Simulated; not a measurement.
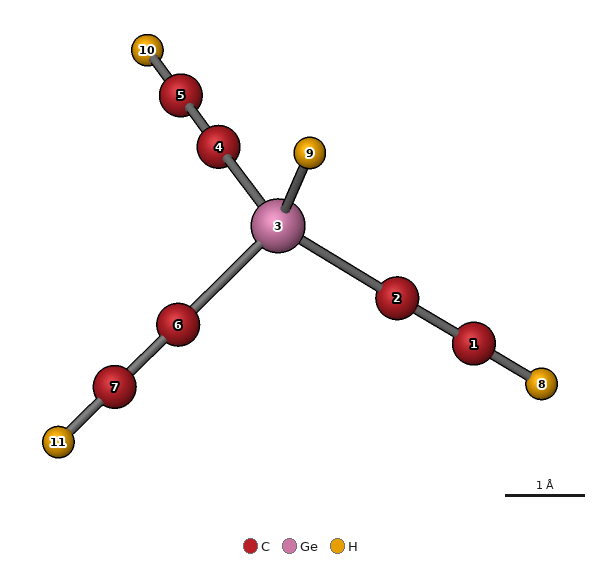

**Figure 1.** The input geometry (ball-and-stick view, seen at a tilt; atoms are numbered from 1 in the order of the input). Sticks mark near contacts. Bond lengths as drawn: C–C 1.20 Å, C–Ge 1.89 Å, C–H 1.07 Å and Ge–H 1.53 Å.

## Molecular dynamics of C6H4Ge (part 1 of 2)

- system: C6H4Ge
- method: RKS PBE/6-31G*

The geometry comes from this level: PBE0-D4/def2-TZVP. Figures and captions count atoms from 1; the log counts them from 0 in places.

### The input
```yaml
crystal:
  periodic: [false, false, false]
  atoms:
    - {symbol: C, position_ang: [0.479364, -2.605336, 1.287090]}
    - {symbol: C, position_ang: [0.383421, -1.444732, 0.981941]}
    - {symbol: Ge, position_ang: [0.244710, 0.388995, 0.528720]}
    - {symbol: C, position_ang: [1.260221, 0.716019, -1.036200]}
    - {symbol: C, position_ang: [1.915524, 0.936593, -2.021716]}
    - {symbol: C, position_ang: [-1.570617, 0.803506, 0.182395]}
    - {symbol: C, position_ang: [-2.723777, 1.080428, -0.024617]}
    - {symbol: H, position_ang: [0.562356, -3.634324, 1.552808]}
    - {symbol: H, position_ang: [0.766301, 1.251090, 1.678771]}
    - {symbol: H, position_ang: [2.492968, 1.128615, -2.896925]}
    - {symbol: H, position_ang: [-3.744972, 1.322247, -0.211665]}
basis:
  gaussian: {orbitals: "6-31G*"}
hamiltonian: {xc: {name: PBE}}
md: {timestep: 0.5 fs, n_steps: 20, ensemble: nve, temperature: 1500, initial_velocities: maxwell_boltzmann, seed: 209}
```

Machine: 4 threads of Intel Xeon @ 2.50GHz, 15 GiB of memory available, shared host.

Command:
```bash
dft run in.yaml --threads 4 --pin off --events-out ev --progress --plain --max-ram 11315MiB
```

### The program's output
```
Functional definition: PBE
  name "PBE"
  cite "Perdew, Burke & Ernzerhof, Phys. Rev. Lett. 77, 3865 (1996) doi:10.1103/PhysRevLett.77.3865"
  parent pbe
  parameter kappa = 0.804
  parameter beta = 0.06672455060314922
  exchange = pbe_x(kappa = kappa, mu = beta*pi^2/3)
  correlation = pbe_c(beta = beta)
1501 factors; their error is unknown
mean field evaluation 1: about -62761.6895 eV, gradient 7.3e1 eV
mean field evaluation 2: about -62750.9269 eV, gradient 1.0e2 eV
mean field evaluation 4: about -62774.4307 eV, gradient 1.3e1 eV
mean field evaluation 8: about -62774.8289 eV, gradient 1.2e-1 eV
mean field evaluation 16: about -62774.7676 eV, gradient 6.0e-4 eV
mean field -62774.76758780 eV, -2306.9301585859 hartree, gradient 5.3e-5 eV, S^2 0.000000; 0 other end points of the search recorded, 0 dependent functions left out
the calculation of the forces begins
reference -62774.76762870 eV, -2306.9301600890 hartree; 36, 36 occupied and 97, 97 virtual orbitals, 1501 factors
md step     0: t =     0.00 fs  T =  1500.0 K  F+E_penalty+E_count = -62774.76758780 eV  E_kin = 1.745010 eV  conserved = -62773.02257781 eV  (28 SCF iters)
these checks for a lower state are left out or cut short: starts, cluster_reference, orbital_swaps, neighbouring_geometries, increment
1501 factors; their error is unknown
mean field -62774.74794504 eV, -2306.9294367278 hartree, gradient 1.3e-5 eV, S^2 0.000000; 0 other end points of the search recorded, 0 dependent functions left out
[... from here on the field's lines of each further geometry are left out, up to the last ...]
md step     1: t =     0.50 fs  T =  1483.7 K  F+E_penalty+E_count = -62774.74794504 eV  E_kin = 1.726075 eV  conserved = -62773.02186996 eV  (31 SCF iters)
md step     2: t =     1.00 fs  T =  1431.9 K  F+E_penalty+E_count = -62774.68638105 eV  E_kin = 1.665771 eV  conserved = -62773.02061035 eV  (31 SCF iters)
md step     3: t =     1.50 fs  T =  1360.0 K  F+E_penalty+E_count = -62774.60145189 eV  E_kin = 1.582094 eV  conserved = -62773.01935744 eV  (31 SCF iters)
md step     4: t =     2.00 fs  T =  1284.2 K  F+E_penalty+E_count = -62774.51243548 eV  E_kin = 1.493915 eV  conserved = -62773.01852035 eV  (31 SCF iters)
md step     5: t =     2.50 fs  T =  1216.1 K  F+E_penalty+E_count = -62774.43295910 eV  E_kin = 1.414737 eV  conserved = -62773.01822184 eV  (32 SCF iters)
md step     6: t =     3.00 fs  T =  1160.7 K  F+E_penalty+E_count = -62774.36867725 eV  E_kin = 1.350301 eV  conserved = -62773.01837628 eV  (33 SCF iters)
md step     7: t =     3.50 fs  T =  1116.9 K  F+E_penalty+E_count = -62774.31818763 eV  E_kin = 1.299370 eV  conserved = -62773.01881737 eV  (32 SCF iters)
md step     8: t =     4.00 fs  T =  1079.7 K  F+E_penalty+E_count = -62774.27541449 eV  E_kin = 1.256049 eV  conserved = -62773.01936515 eV  (33 SCF iters)
md step     9: t =     4.50 fs  T =  1042.3 K  F+E_penalty+E_count = -62774.23241368 eV  E_kin = 1.212577 eV  conserved = -62773.01983686 eV  (33 SCF iters)
md step    10: t =     5.00 fs  T =   999.0 K  F+E_penalty+E_count = -62774.18228633 eV  E_kin = 1.162226 eV  conserved = -62773.02006071 eV  (33 SCF iters)
md step    11: t =     5.50 fs  T =   947.2 K  F+E_penalty+E_count = -62774.12187904 eV  E_kin = 1.101960 eV  conserved = -62773.01991879 eV  (33 SCF iters)
md step    12: t =     6.00 fs  T =   889.0 K  F+E_penalty+E_count = -62774.05359932 eV  E_kin = 1.034195 eV  conserved = -62773.01940383 eV  (33 SCF iters)
md step    13: t =     6.50 fs  T =   831.0 K  F+E_penalty+E_count = -62773.98541535 eV  E_kin = 0.966734 eV  conserved = -62773.01868159 eV  (33 SCF iters)
md step    14: t =     7.00 fs  T =   782.3 K  F+E_penalty+E_count = -62773.92820248 eV  E_kin = 0.910120 eV  conserved = -62773.01808263 eV  (33 SCF iters)
md step    15: t =     7.50 fs  T =   750.2 K  F+E_penalty+E_count = -62773.89068017 eV  E_kin = 0.872715 eV  conserved = -62773.01796526 eV  (34 SCF iters)
md step    16: t =     8.00 fs  T =   735.5 K  F+E_penalty+E_count = -62773.87407294 eV  E_kin = 0.855579 eV  conserved = -62773.01849413 eV  (34 SCF iters)
md step    17: t =     8.50 fs  T =   730.9 K  F+E_penalty+E_count = -62773.86976610 eV  E_kin = 0.850259 eV  conserved = -62773.01950682 eV  (32 SCF iters)
md step    18: t =     9.00 fs  T =   723.2 K  F+E_penalty+E_count = -62773.86187257 eV  E_kin = 0.841282 eV  conserved = -62773.02059028 eV  (33 SCF iters)
md step    19: t =     9.50 fs  T =   698.3 K  F+E_penalty+E_count = -62773.83362032 eV  E_kin = 0.812342 eV  conserved = -62773.02127809 eV  (33 SCF iters)
the calculation of the forces begins
reference -62773.77466306 eV, -2306.8936692748 hartree; 36, 36 occupied and 97, 97 virtual orbitals, 1501 factors
1501 factors; their error is unknown
mean field evaluation 192: about -62773.8422 eV, gradient 1.3e-1 eV
mean field -62773.77462276 eV, -2306.8936677936 hartree, gradient 1.0e-5 eV, S^2 0.000000; 1 other end points of the search recorded, 0 dependent functions left out
the calculation of the forces begins
reference -62773.77466306 eV, -2306.8936692748 hartree; 36, 36 occupied and 97, 97 virtual orbitals, 1501 factors
md step    20: t =    10.00 fs  T =   647.6 K  F+E_penalty+E_count = -62773.77462276 eV  E_kin = 0.753401 eV  conserved = -62773.02122182 eV  (31 SCF iters)
```

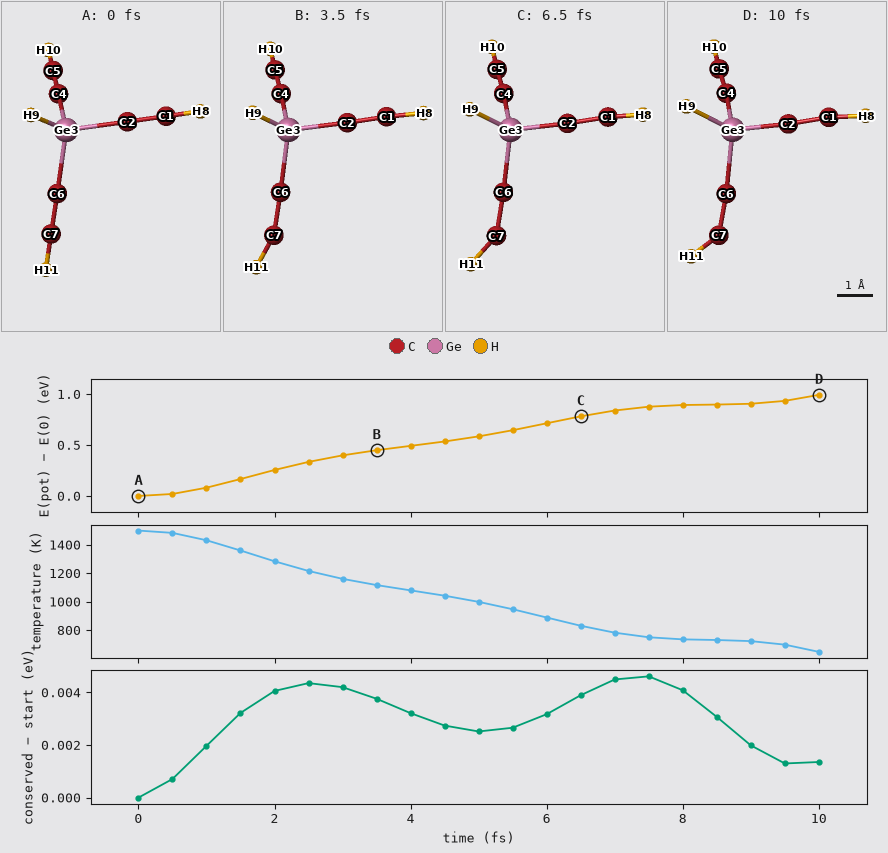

**Figure 2.** Frames of the molecular dynamics (ball-and-stick, seen at a tilt) above the curves, on which the letters mark them. The trajectory kept here has 21 frames over 10 fs. The temperature starts at 1500 K, ranges from 648 to 1500 K and averages 794 K over the second half. The potential energy ends 0.993 eV above its first value. The conserved quantity stays within 0.0046 eV. After an unweighted best fit of the last frame on the first, the root-mean-square displacement is 0.22 Å, and H11 has moved furthest (0.41 Å).

```
Total energy: -62773.77466306 eV, -2306.8936692748 hartree
Atom 0 at     0.463417    -2.498474     1.193483 Å, force    -0.213178    -0.907567     0.136571 eV/Å
Atom 1 at     0.335458    -1.299722     1.020438 Å, force     0.613344    -3.461301     1.151221 eV/Å
Atom 2 at     0.246943     0.372386     0.544693 Å, force     0.767633     4.979189    -0.843291 eV/Å
Atom 3 at     1.272688     0.661449    -1.045623 Å, force     0.639404     0.224364    -1.267483 eV/Å
Atom 4 at     1.959423     0.936900    -2.040184 Å, force    -0.781763    -0.391000     1.259576 eV/Å
Atom 5 at    -1.583743     0.704808     0.145021 Å, force     0.469260    -0.108257     0.463460 eV/Å
Atom 6 at    -2.770437     1.004069     0.036248 Å, force     0.774886     0.676743    -0.210867 eV/Å
Atom 7 at     0.450692    -3.576163     1.302630 Å, force     0.120305     0.264039     0.057099 eV/Å
Atom 8 at     1.012863     1.559658     1.492254 Å, force    -1.134530    -1.324139    -0.550252 eV/Å
Atom 9 at     2.590566     1.145546    -2.883766 Å, force     0.010008     0.031818    -0.089567 eV/Å
Atom 10 at    -3.336084     1.866615    -0.229954 Å, force    -1.265368     0.016110    -0.106466 eV/Å
Dipole moment:     0.105067    -0.107100     0.008209 e Å
```

### Trajectory as extended XYZ (Å, eV, eV/Å), 19 of the 21 frames kept, from step=0 to step=20
```
11
Properties=species:S:1:pos:R:3:forces:R:3 step=0 time_fs=0.0 energy=-62774.76759 temperature=1500.0
C     0.4794   -2.6053    1.2871    0.1380  -1.6018   0.4342
C     0.3834   -1.4447    0.9819   -0.1505   1.8624  -0.4815
Ge    0.2447    0.3890    0.5287   -0.0704  -0.1163  -0.1552
C     1.2602    0.7160   -1.0362   -1.0455  -0.3482   1.5839
C     1.9155    0.9366   -2.0217    0.9143   0.3144  -1.3563
C    -1.5706    0.8035    0.1824    1.8484  -0.4383   0.3380
C    -2.7238    1.0804   -0.0246   -1.5949   0.3924  -0.2761
H     0.5624   -3.6343    1.5528    0.0278  -0.3683   0.0909
H     0.7663    1.2511    1.6788    0.0937   0.1550   0.2063
H     2.4930    1.1286   -2.8969    0.2039   0.0655  -0.3145
H    -3.7450    1.3222   -0.2117   -0.3647   0.0831  -0.0697
11
Properties=species:S:1:pos:R:3:forces:R:3 step=1 time_fs=0.5 energy=-62774.74795 temperature=1483.7
C     0.4784   -2.5959    1.2814    0.2088  -2.6572   0.6898
C     0.3807   -1.4374    0.9837   -0.1528   2.1163  -0.5361
Ge    0.2448    0.3880    0.5300   -0.1178  -0.2780  -0.5743
C     1.2612    0.7135   -1.0368   -0.9773  -0.3381   1.4377
C     1.9177    0.9366   -2.0227    0.6442   0.2226  -0.9383
C    -1.5653    0.7971    0.1812    0.5402  -0.1361   0.1222
C    -2.7307    1.0759   -0.0217    0.0414   0.0737  -0.0058
H     0.5567   -3.6439    1.5428   -0.0145   0.2727  -0.0666
H     0.7705    1.2484    1.6419    0.2457   0.4373   0.6112
H     2.4936    1.1278   -2.8890    0.3910   0.1301  -0.5990
H    -3.7263    1.3669   -0.2170   -0.8087   0.1567  -0.1409
11
Properties=species:S:1:pos:R:3:forces:R:3 step=2 time_fs=1.0 energy=-62774.68638 temperature=1431.9
C     0.4775   -2.5871    1.2758    0.2583  -3.5125   0.8816
C     0.3780   -1.4296    0.9854   -0.1454   2.2500  -0.5546
Ge    0.2449    0.3870    0.5312   -0.1784  -0.4464  -0.9906
C     1.2620    0.7109   -1.0371   -0.8712  -0.3154   1.2335
C     1.9199    0.9367   -2.0239    0.3662   0.1276  -0.5130
C    -1.5598    0.7906    0.1799   -0.6980   0.1529  -0.0715
C    -2.7376    1.0714   -0.0188    1.4151  -0.2157   0.2141
H     0.5510   -3.6528    1.5327   -0.0434   0.8197  -0.1911
H     0.7753    1.2467    1.6066    0.4104   0.7372   1.0177
H     2.4952    1.1272   -2.8825    0.5523   0.1859  -0.8407
H    -3.7095    1.4120   -0.2226   -1.0659   0.2166  -0.1854
11
Properties=species:S:1:pos:R:3:forces:R:3 step=3 time_fs=1.5 energy=-62774.60145 temperature=1360.0
C     0.4767   -2.5789    1.2705    0.2831  -4.1065   0.9992
C     0.3753   -1.4214    0.9869   -0.1252   2.2330  -0.5310
Ge    0.2450    0.3860    0.5324   -0.2425  -0.5949  -1.3763
C     1.2626    0.7083   -1.0371   -0.7378  -0.2831   0.9881
C     1.9223    0.9369   -2.0252    0.1152   0.0408  -0.1317
C    -1.5545    0.7842    0.1787   -1.8138   0.4172  -0.2359
C    -2.7443    1.0669   -0.0158    2.4294  -0.4164   0.3600
H     0.5452   -3.6598    1.5221   -0.0588   1.2400  -0.2779
H     0.7811    1.2469    1.5737    0.5736   1.0312   1.3947
H     2.4982    1.1271   -2.8779    0.6631   0.2248  -1.0037
H    -3.6953    1.4576   -0.2287   -1.0865   0.2138  -0.1856
11
Properties=species:S:1:pos:R:3:forces:R:3 step=4 time_fs=2.0 energy=-62774.51243 temperature=1284.2
C     0.4759   -2.5715    1.2653    0.2829  -4.4091   1.0412
C     0.3725   -1.4128    0.9883   -0.0903   2.0468  -0.4629
Ge    0.2451    0.3850    0.5335   -0.2954  -0.6903  -1.6992
C     1.2631    0.7056   -1.0370   -0.5873  -0.2441   0.7184
C     1.9246    0.9370   -2.0265   -0.0794  -0.0284   0.1635
C    -1.5496    0.7778    0.1774   -2.7763   0.6499  -0.3680
C    -2.7504    1.0622   -0.0128    3.0651  -0.4852   0.4221
H     0.5393   -3.6638    1.5109   -0.0620   1.5215  -0.3272
H     0.7883    1.2494    1.5441    0.7159   1.2882   1.7061
H     2.5027    1.1276   -2.8758    0.7037   0.2404  -1.0606
H    -3.6837    1.5037   -0.2352   -0.8769   0.1103  -0.1334
```

Time and hardware: the run behind this (11 atoms in its input) needed 30 s on 4 threads of Intel Xeon Platinum 8259CL. The machine was shared, so the time is rough. The program was a development build.
